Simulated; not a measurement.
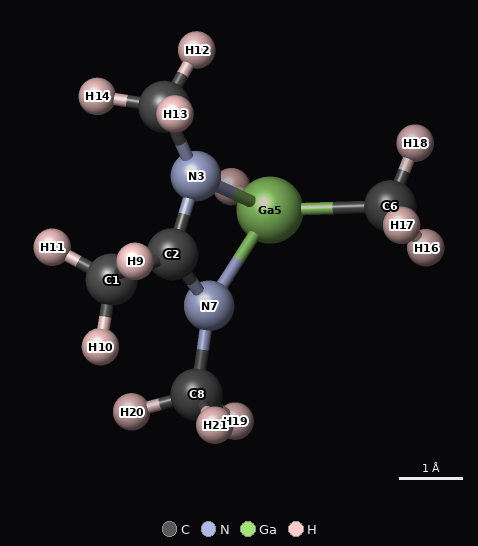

Figure 1. The starting structure (ball-and-stick view, seen at a tilt; atoms are numbered from 1 in the order of the input). Sticks mark near contacts. Bond lengths as drawn: C–C 1.49 Å, C–Ga 1.97 Å, C–H 1.09 to 1.10 Å, C–N 1.32 to 1.43 Å, Ga–H 1.57 Å and Ga–N 2.02 Å.

**Run report: C$_{5}$H$_{13}$GaN$_{2}$, molecular dynamics**

The run: molecular dynamics of C$_{5}$H$_{13}$GaN$_{2}$, SMILES CC1=[N+](C)[GaH-]([CH3])[N]1C. Method and program: RKS revPBE-d4/6-31G*.

The geometry comes from this level: PBE0-D4/def2-TZVP. Figures and captions count atoms from 1; the log counts them from 0 in places.

### Input
```yaml
crystal:
  periodic: [false, false, false]
  atoms:
    - {symbol: C, position_ang: [1.679413, -0.255153, -1.435437]}
    - {symbol: C, position_ang: [0.460564, 0.013623, -0.619030]}
    - {symbol: N, position_ang: [-0.550439, -0.833591, -0.524171]}
    - {symbol: C, position_ang: [-0.601222, -2.087007, -1.215152]}
    - {symbol: Ga, position_ang: [-1.562298, 0.426272, 0.682459]}
    - {symbol: C, position_ang: [-1.612001, -0.150157, 2.567345]}
    - {symbol: N, position_ang: [0.244722, 1.106539, 0.091295]}
    - {symbol: C, position_ang: [1.159048, 2.205754, 0.193157]}
    - {symbol: H, position_ang: [2.170021, -1.167792, -1.087959]}
    - {symbol: H, position_ang: [2.391335, 0.566269, -1.385251]}
    - {symbol: H, position_ang: [1.401195, -0.416858, -2.479875]}
    - {symbol: H, position_ang: [-1.502706, -2.623616, -0.918209]}
    - {symbol: H, position_ang: [0.253805, -2.734278, -0.980459]}
    - {symbol: H, position_ang: [-0.638345, -1.969156, -2.306511]}
    - {symbol: H, position_ang: [-2.748188, 1.149487, -0.057939]}
    - {symbol: H, position_ang: [-1.781119, 0.700778, 3.232055]}
    - {symbol: H, position_ang: [-0.671783, -0.626609, 2.851760]}
    - {symbol: H, position_ang: [-2.423357, -0.862478, 2.737125]}
    - {symbol: H, position_ang: [0.730291, 2.961871, 0.851594]}
    - {symbol: H, position_ang: [1.350177, 2.691006, -0.772353]}
    - {symbol: H, position_ang: [2.126288, 1.915795, 0.622657]}
basis:
  gaussian: {orbitals: "6-31G*"}
hamiltonian: {xc: {name: revPBE}, dispersion: d4}
md: {timestep: 1 fs, n_steps: 20, ensemble: nvt_langevin, temperature: 700, initial_velocities: maxwell_boltzmann, friction: 0.01, seed: 525}
```

Machine: 4 CPU threads, shared host.

Launch command:
```bash
dft run in.yaml --threads 4 --pin off --events-out ev --progress --plain --max-ram 41984MiB --backend cpu
```

### The program's output
```
Functional definition: revPBE
  name "revPBE"
  cite "Zhang & Yang, Phys. Rev. Lett. 80, 890 (1998) doi:10.1103/PhysRevLett.80.890"
  cite "Perdew, Burke & Ernzerhof, Phys. Rev. Lett. 77, 3865 (1996) doi:10.1103/PhysRevLett.77.3865"
  parameter kappa = 1.245
  parameter beta = 0.06672455060314922
  exchange = pbe_x(kappa = kappa, mu = beta*pi^2/3)
  correlation = pbe_c(beta = beta)
2159 factors; their error is unknown
mean field evaluation 1: about -60722.7076 eV, gradient 9.4e1 eV
mean field evaluation 2: about -60689.5356 eV, gradient 1.5e2 eV
mean field evaluation 4: about -60741.8300 eV, gradient 1.1e1 eV
mean field evaluation 8: about -60742.0765 eV, gradient 2.0e-1 eV
mean field evaluation 16: about -60741.9533 eV, gradient 3.7e-3 eV
mean field -60741.95331028 eV, -2232.2256117779 hartree, gradient 4.1e-5 eV, S^2 0.000000; 0 other end points of the search recorded, 0 dependent functions left out
the calculation of the forces begins
reference -60741.95336604 eV, -2232.2256138271 hartree; 44, 44 occupied and 122, 122 virtual orbitals, 2159 factors
md step     0: t =     0.00 fs  T =   666.7 K  F+E_penalty+E_count = -60743.59473112 eV  E_kin = 1.809640 eV  (32 SCF iters)
these checks for a lower state are left out or cut short: starts, cluster_reference, orbital_swaps, neighbouring_geometries, increment
2159 factors; their error is unknown
mean field -60741.71887556 eV, -2232.2169964610 hartree, gradient 1.2e-5 eV, S^2 0.000000; 0 other end points of the search recorded, 0 dependent functions left out
[... from here on the field's lines of each further geometry are left out, up to the last ...]
md step     1: t =     1.00 fs  T =   577.9 K  F+E_penalty+E_count = -60743.35384318 eV  E_kin = 1.568658 eV  (33 SCF iters, 5 dispersion substeps)
md step     2: t =     2.00 fs  T =   486.3 K  F+E_penalty+E_count = -60742.93920779 eV  E_kin = 1.319923 eV  (33 SCF iters, 5 dispersion substeps)
md step     3: t =     3.00 fs  T =   452.0 K  F+E_penalty+E_count = -60742.80031282 eV  E_kin = 1.226847 eV  (33 SCF iters, 5 dispersion substeps)
md step     4: t =     4.00 fs  T =   441.1 K  F+E_penalty+E_count = -60742.86604155 eV  E_kin = 1.197319 eV  (33 SCF iters, 5 dispersion substeps)
md step     5: t =     5.00 fs  T =   456.1 K  F+E_penalty+E_count = -60742.90168998 eV  E_kin = 1.238036 eV  (33 SCF iters, 5 dispersion substeps)
md step     6: t =     6.00 fs  T =   431.3 K  F+E_penalty+E_count = -60742.81728521 eV  E_kin = 1.170880 eV  (33 SCF iters, 5 dispersion substeps)
md step     7: t =     7.00 fs  T =   338.7 K  F+E_penalty+E_count = -60742.64820490 eV  E_kin = 0.919443 eV  (33 SCF iters, 5 dispersion substeps)
md step     8: t =     8.00 fs  T =   311.4 K  F+E_penalty+E_count = -60742.51341816 eV  E_kin = 0.845260 eV  (33 SCF iters, 5 dispersion substeps)
md step     9: t =     9.00 fs  T =   354.7 K  F+E_penalty+E_count = -60742.57367666 eV  E_kin = 0.962872 eV  (34 SCF iters, 5 dispersion substeps)
md step    10: t =    10.00 fs  T =   475.9 K  F+E_penalty+E_count = -60742.85646070 eV  E_kin = 1.291792 eV  (33 SCF iters, 5 dispersion substeps)
md step    11: t =    11.00 fs  T =   567.2 K  F+E_penalty+E_count = -60743.05124585 eV  E_kin = 1.539744 eV  (33 SCF iters, 5 dispersion substeps)
md step    12: t =    12.00 fs  T =   497.8 K  F+E_penalty+E_count = -60742.87338367 eV  E_kin = 1.351332 eV  (33 SCF iters, 5 dispersion substeps)
md step    13: t =    13.00 fs  T =   392.4 K  F+E_penalty+E_count = -60742.50535309 eV  E_kin = 1.065204 eV  (33 SCF iters, 5 dispersion substeps)
md step    14: t =    14.00 fs  T =   322.3 K  F+E_penalty+E_count = -60742.33937332 eV  E_kin = 0.874801 eV  (33 SCF iters, 5 dispersion substeps)
md step    15: t =    15.00 fs  T =   355.1 K  F+E_penalty+E_count = -60742.44573543 eV  E_kin = 0.963899 eV  (34 SCF iters, 5 dispersion substeps)
md step    16: t =    16.00 fs  T =   423.5 K  F+E_penalty+E_count = -60742.53252627 eV  E_kin = 1.149602 eV  (33 SCF iters, 5 dispersion substeps)
md step    17: t =    17.00 fs  T =   362.1 K  F+E_penalty+E_count = -60742.44658068 eV  E_kin = 0.983005 eV  (33 SCF iters, 5 dispersion substeps)
md step    18: t =    18.00 fs  T =   301.6 K  F+E_penalty+E_count = -60742.27044161 eV  E_kin = 0.818596 eV  (33 SCF iters, 5 dispersion substeps)
md step    19: t =    19.00 fs  T =   260.4 K  F+E_penalty+E_count = -60742.18886177 eV  E_kin = 0.706888 eV  (55 SCF iters, 5 dispersion substeps)
the calculation of the forces begins
reference -60740.83625763 eV, -2232.1845608505 hartree; 44, 44 occupied and 122, 122 virtual orbitals, 2159 factors
2159 factors; their error is unknown
mean field evaluation 192: about -60740.8357 eV, gradient 4.7e-1 eV
mean field -60740.83620046 eV, -2232.1845587494 hartree, gradient 1.6e-5 eV, S^2 0.000000; 1 other end points of the search recorded, 0 dependent functions left out
the calculation of the forces begins
reference -60740.83625763 eV, -2232.1845608505 hartree; 44, 44 occupied and 122, 122 virtual orbitals, 2159 factors
md step    20: t =    20.00 fs  T =   342.8 K  F+E_penalty+E_count = -60742.42795981 eV  E_kin = 0.930420 eV  (55 SCF iters, 5 dispersion substeps)
```

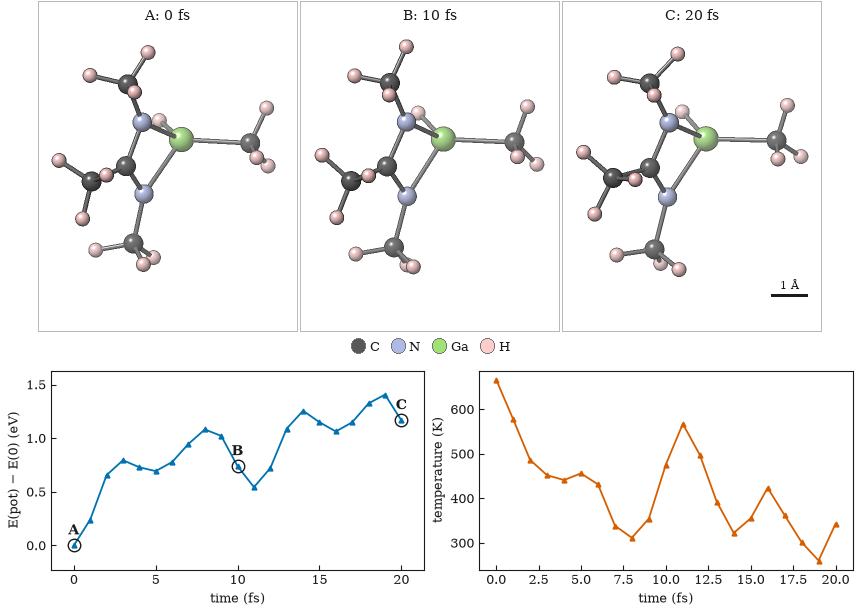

Figure 2. Frames of the molecular dynamics (ball-and-stick, seen at a tilt) above the curves, on which the letters mark them. The trajectory kept here has 21 frames over 20 fs. The temperature starts at 667 K, ranges from 260 to 667 K and averages 391 K over the second half. The potential energy ends 1.167 eV above its first value. After an unweighted best fit of the last frame on the first, the root-mean-square displacement is 0.25 Å, and H20 has moved furthest (0.48 Å).

```
Total energy: -60742.42801698 eV, -2232.2430569276 hartree
Atom 0 at     1.630034    -0.336388    -1.604582 Å, force     1.031817     1.477715     1.439362 eV/Å
Atom 1 at     0.445210     0.094621    -0.646814 Å, force     0.370919    -1.797267    -0.962643 eV/Å
Atom 2 at    -0.510999    -0.886687    -0.450846 Å, force     0.739676     2.046233     0.015318 eV/Å
Atom 3 at    -0.616292    -2.097296    -1.288405 Å, force     1.674048    -1.319895     5.196244 eV/Å
Atom 4 at    -1.569792     0.427627     0.711262 Å, force    -0.424629    -0.197443     0.661234 eV/Å
Atom 5 at    -1.597072    -0.207818     2.631119 Å, force     1.092126     2.333261    -0.355041 eV/Å
Atom 6 at     0.256681     1.231821     0.067899 Å, force     1.027355    -0.243543    -1.029669 eV/Å
Atom 7 at     1.337867     2.297993     0.094227 Å, force     1.495038    -4.187544     1.003530 eV/Å
Atom 8 at     2.236504    -1.120756    -1.014595 Å, force    -0.849990     0.630583    -1.121740 eV/Å
Atom 9 at     2.373939     0.501745    -1.836722 Å, force    -0.857707    -0.685293     0.452648 eV/Å
Atom 10 at     1.265288    -0.657677    -2.594479 Å, force    -0.052592    -0.447182     0.326172 eV/Å
Atom 11 at    -1.407173    -2.727163    -0.738711 Å, force     0.588838     0.655115    -1.472695 eV/Å
Atom 12 at     0.380651    -2.701551    -1.109163 Å, force    -1.445151     0.675015    -0.666693 eV/Å
Atom 13 at    -0.717818    -1.868925    -2.291837 Å, force    -0.763170     0.143827    -2.585983 eV/Å
Atom 14 at    -2.831409     0.907221    -0.104777 Å, force    -0.030346     0.249098    -0.101073 eV/Å
Atom 15 at    -1.939231     0.503624     3.428274 Å, force     0.535587    -0.101040    -0.541974 eV/Å
Atom 16 at    -0.566787    -0.556163     2.778416 Å, force     0.006585    -0.136639     0.484951 eV/Å
Atom 17 at    -2.282467    -0.990337     2.667699 Å, force    -1.357302    -2.085771     0.010333 eV/Å
Atom 18 at     0.922012     3.199191     0.388306 Å, force    -1.009922     2.115372     0.936454 eV/Å
Atom 19 at     1.805308     2.434387    -0.895597 Å, force     0.010857    -0.139316     0.016863 eV/Å
Atom 20 at     2.206359     1.942931     0.889338 Å, force    -1.782037     1.014714    -1.705601 eV/Å
Dipole moment:     0.546844    -0.091734    -0.331866 e Å
```

### Trajectory as extended XYZ (Å, eV, eV/Å), 5 of the 21 frames kept, from step=0 to step=20
```
21
Properties=species:S:1:pos:R:3:forces:R:3 step=0 time_fs=0.0 energy=-60743.59473 temperature=666.7
C     1.6794   -0.2552   -1.4354    0.0969  -0.0219  -0.0642
C     0.4606    0.0136   -0.6190    0.7388  -0.1264  -0.4661
N    -0.5504   -0.8336   -0.5242   -0.6608  -0.5157   0.1065
C    -0.6012   -2.0870   -1.2152   -0.0591  -0.1048  -0.0261
Ga   -1.5623    0.4263    0.6825   -0.5278   0.1190   0.3140
C    -1.6120   -0.1502    2.5673    0.0305   0.0388  -0.1613
N     0.2447    1.1065    0.0913   -0.1863   0.6817   0.4647
C     1.1590    2.2058    0.1932    0.0221   0.1037   0.0449
H     2.1700   -1.1678   -1.0880    0.1962  -0.3106   0.0973
H     2.3913    0.5663   -1.3853    0.2691   0.2642  -0.0059
H     1.4012   -0.4169   -2.4799   -0.0635  -0.0572  -0.3676
H    -1.5027   -2.6236   -0.9182   -0.3301  -0.1887   0.1097
H     0.2538   -2.7343   -0.9805    0.3169  -0.2323   0.0691
H    -0.6383   -1.9692   -2.3065    0.0036   0.0351  -0.3995
H    -2.7482    1.1495   -0.0579   -0.1199   0.0831  -0.1051
H    -1.7811    0.7008    3.2321   -0.0553   0.3085   0.2227
H    -0.6718   -0.6266    2.8518    0.3279  -0.1638   0.0913
H    -2.4234   -0.8625    2.7371   -0.2859  -0.2530   0.0446
H     0.7303    2.9619    0.8516   -0.1596   0.2704   0.2381
H     1.3502    2.6910   -0.7724    0.0853   0.1727  -0.3500
H     2.1263    1.9158    0.6227    0.3612  -0.1028   0.1427
21
Properties=species:S:1:pos:R:3:forces:R:3 step=5 time_fs=5.0 energy=-60742.90169 temperature=456.1
C     1.6916   -0.2597   -1.4876   -0.7102  -0.6003   0.0253
C     0.4492    0.0206   -0.6372    1.1966   1.1846   0.4977
N    -0.5446   -0.8499   -0.4893   -0.7983  -1.0492  -0.2031
C    -0.6110   -2.1176   -1.1897    0.0350  -0.2008  -3.2642
Ga   -1.5672    0.4229    0.6839   -1.3096   0.5965   0.3117
C    -1.6161   -0.1617    2.6044    0.3799  -1.2294   0.0614
N     0.2383    1.1625    0.1130    0.1071  -1.4024  -1.1713
C     1.2094    2.2247    0.1661    0.2412   1.2832   0.8961
H     2.1619   -1.2089   -1.1657    0.2363   0.2713   0.5573
H     2.4253    0.5713   -1.4835   -0.3047  -0.3617  -0.2565
H     1.3518   -0.6034   -2.4917    0.1278   0.8352  -0.0693
H    -1.5188   -2.7833   -1.1192    0.5901   0.7257   1.3398
H     0.3432   -2.7044   -1.1052   -0.6281   0.0359   0.2640
H    -0.7358   -1.9854   -2.3811    0.6306   0.3024   1.7184
H    -2.8452    1.0870   -0.1826    0.7368  -0.3393   0.5261
H    -1.7135    0.6778    3.3344   -0.5221  -0.4906  -0.2790
H    -0.6276   -0.6482    2.8568   -0.5135   0.3269  -0.3224
H    -2.3819   -1.0223    2.7018    0.6284   1.4238   0.2301
H     0.8381    3.1264    0.7874    0.0770  -1.2096  -0.8624
H     1.4830    2.6271   -0.8460   -0.0279  -0.1825   0.4378
H     2.1372    1.9082    0.7159   -0.1723   0.0801  -0.4375
21
Properties=species:S:1:pos:R:3:forces:R:3 step=10 time_fs=10.0 energy=-60742.85646 temperature=475.9
C     1.6901   -0.2760   -1.5435   -0.3454  -0.6812   0.9044
C     0.4491    0.0324   -0.6630   -0.0076   0.9647   1.3481
N    -0.5522   -0.8781   -0.4662    0.7434   0.3514  -0.2883
C    -0.6206   -2.1372   -1.2196    0.7664  -0.4264   1.6763
Ga   -1.5684    0.4203    0.6894   -0.8621   0.2070   0.8961
C    -1.6082   -0.1717    2.6364    0.4239   1.3550  -0.4632
N     0.2265    1.1975    0.1212    1.1556  -1.6907  -2.2228
C     1.2649    2.2612    0.1453    0.9273  -2.3716   1.3014
H     2.2094   -1.1941   -1.1235   -0.3571   0.7572  -0.1682
H     2.4507    0.5207   -1.6589   -0.4650  -0.0281   0.1765
H     1.3266   -0.5985   -2.5253    0.0034   0.1107  -0.3599
H    -1.4865   -2.8367   -1.0432    0.6463   0.7317   0.8484
H     0.3655   -2.6695   -1.1643   -0.5870  -0.1907   0.3428
H    -0.7248   -1.9323   -2.2271   -0.2713   0.7434  -2.9389
H    -2.8184    0.9501   -0.1733    0.2177   0.0442   0.1692
H    -1.7839    0.6179    3.4192   -0.0446  -0.5020  -0.6281
H    -0.6421   -0.6252    2.8124    0.8239  -0.1364   0.2304
H    -2.3036   -0.9795    2.7221   -1.0931  -0.6836   0.2491
H     0.9286    3.1381    0.6434   -0.8902   1.0068   0.6342
H     1.6128    2.5724   -0.8377    0.2186  -0.0974  -0.5318
H     2.1653    1.8954    0.8053   -1.0032   0.5359  -1.1757
21
Properties=species:S:1:pos:R:3:forces:R:3 step=15 time_fs=15.0 energy=-60742.44574 temperature=355.1
C     1.6665   -0.3181   -1.5821   -1.1165   1.3346   0.1424
C     0.4504    0.0753   -0.6630   -0.7389  -0.8412   0.6862
N    -0.5468   -0.8925   -0.4501    1.7089   1.7568  -0.3883
C    -0.6226   -2.1373   -1.2551    0.7215   2.4049  -0.9307
Ga   -1.5697    0.4221    0.6994   -0.0980  -0.3909   1.4227
C    -1.5985   -0.1727    2.6453   -0.4495  -1.8815  -0.8116
N     0.2211    1.2191    0.1089    1.9059  -0.9224  -2.1843
C     1.3286    2.2809    0.1243   -3.5430   1.1988  -0.4473
H     2.2230   -1.0926   -1.0659    0.0815  -0.8133  -0.0969
H     2.4019    0.4517   -1.8166    0.0877   0.7800   0.5221
H     1.3263   -0.5693   -2.6081   -0.2003  -0.6768   0.4619
H    -1.4104   -2.7540   -0.8086   -0.3682  -0.0444  -0.6256
H     0.3339   -2.6495   -1.1118    0.2424  -0.5011  -0.2649
H    -0.6913   -1.7994   -2.4055   -0.4104  -1.3224   2.0113
H    -2.7740    0.8694   -0.1089   -0.7415   0.5166  -0.5234
H    -1.8983    0.5020    3.4440    0.3098   0.6502   0.1763
H    -0.5598   -0.6019    2.7761   -0.8799   0.2667   0.3996
H    -2.3909   -1.0327    2.7493    1.3430   0.9881  -0.3803
H     0.9108    3.2857    0.5636    0.4601  -1.6702  -0.7608
H     1.7472    2.5012   -0.8811   -0.2275  -0.1840   0.2007
H     2.0705    1.9495    0.7736    1.9128  -0.6484   1.3909
21
Properties=species:S:1:pos:R:3:forces:R:3 step=20 time_fs=20.0 energy=-60742.42796 temperature=342.8
C     1.6300   -0.3364   -1.6046    1.0318   1.4777   1.4394
C     0.4452    0.0946   -0.6468    0.3709  -1.7973  -0.9626
N    -0.5110   -0.8867   -0.4508    0.7397   2.0462   0.0153
C    -0.6163   -2.0973   -1.2884    1.6740  -1.3199   5.1962
Ga   -1.5698    0.4276    0.7113   -0.4246  -0.1974   0.6612
C    -1.5971   -0.2078    2.6311    1.0921   2.3333  -0.3550
N     0.2567    1.2318    0.0679    1.0274  -0.2435  -1.0297
C     1.3379    2.2980    0.0942    1.4950  -4.1875   1.0035
H     2.2365   -1.1208   -1.0146   -0.8500   0.6306  -1.1217
H     2.3739    0.5017   -1.8367   -0.8577  -0.6853   0.4526
H     1.2653   -0.6577   -2.5945   -0.0526  -0.4472   0.3262
H    -1.4072   -2.7272   -0.7387    0.5888   0.6551  -1.4727
H     0.3807   -2.7016   -1.1092   -1.4452   0.6750  -0.6667
H    -0.7178   -1.8689   -2.2918   -0.7632   0.1438  -2.5860
H    -2.8314    0.9072   -0.1048   -0.0303   0.2491  -0.1011
H    -1.9392    0.5036    3.4283    0.5356  -0.1010  -0.5420
H    -0.5668   -0.5562    2.7784    0.0066  -0.1366   0.4850
H    -2.2825   -0.9903    2.6677   -1.3573  -2.0858   0.0103
H     0.9220    3.1992    0.3883   -1.0099   2.1154   0.9365
H     1.8053    2.4344   -0.8956    0.0109  -0.1393   0.0169
H     2.2064    1.9429    0.8893   -1.7820   1.0147  -1.7056
```

### Key numbers

| quantity | value |
| --- | --- |
| outcome | finished |
| mean temperature over the second half | 391 K |
| trajectory | 20 steps, 20 fs |
| ensemble | nvt_langevin |
| temperature in the input | 700 K |
| time step | 1 fs |
| potential energy (last step) | −60742.4280 eV |
| mean-field energy (last step) | −60740.8363 eV |
| dispersion energy (last step) | −1.5918 eV |
| SCF solution under orbital rotations (last step) | stable |
| largest force (length of the vector) (last step) | 5.617 eV/Å |
| dipole moment (last step) | 3.10 D |
| wall time | 83 s (CPU time 3.2 min) |
| peak memory | 0.98 GiB |

### Remarks

So short a trajectory is not equilibrated. The logged temperature at the start can lie below the typed one, since it is counted over all degrees of freedom. The temperature stays far from the 700 K of the thermostat over the second half: the run isn't equilibrated.

Hardware used: 4 threads of AMD EPYC 7R13. The machine was shared, and the program was a development build.
